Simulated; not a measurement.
# Migration path: V_H in BaH₂

An H vacancy in BaH₂ (Pnma), in a supercell of 48 atoms with charge +1. A path for an H atom between two relaxed sites was found by the nudged elastic band method with five images, the highest of which climbs to the saddle (LDA). Points are images; the line only guides the eye.

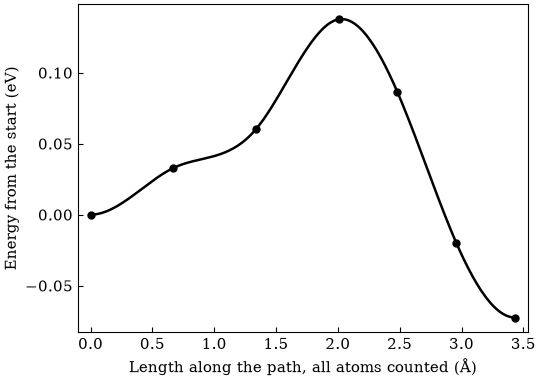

The barrier is 0.14 eV forwards and 0.21 eV back; the end lies 0.07 eV below the start. At the highest image the moving H atom is 2.52 Å from its nearest neighbour, a Ba atom, against 2.54 Å at the start. With an assumed attempt frequency of 10¹³ per second, that means about 4.1 × 10¹¹ hops per second at 500 K. Charged cells stand in a uniform background.

Values given without a source come from calculations.

The run (nudged elastic band, LDA, Ba16H31, 47 atoms, charge +1, k-mesh 1×1×1, cutoff 420 eV) took 4.8 min on 4 threads of Arm Neoverse V2, shared host.
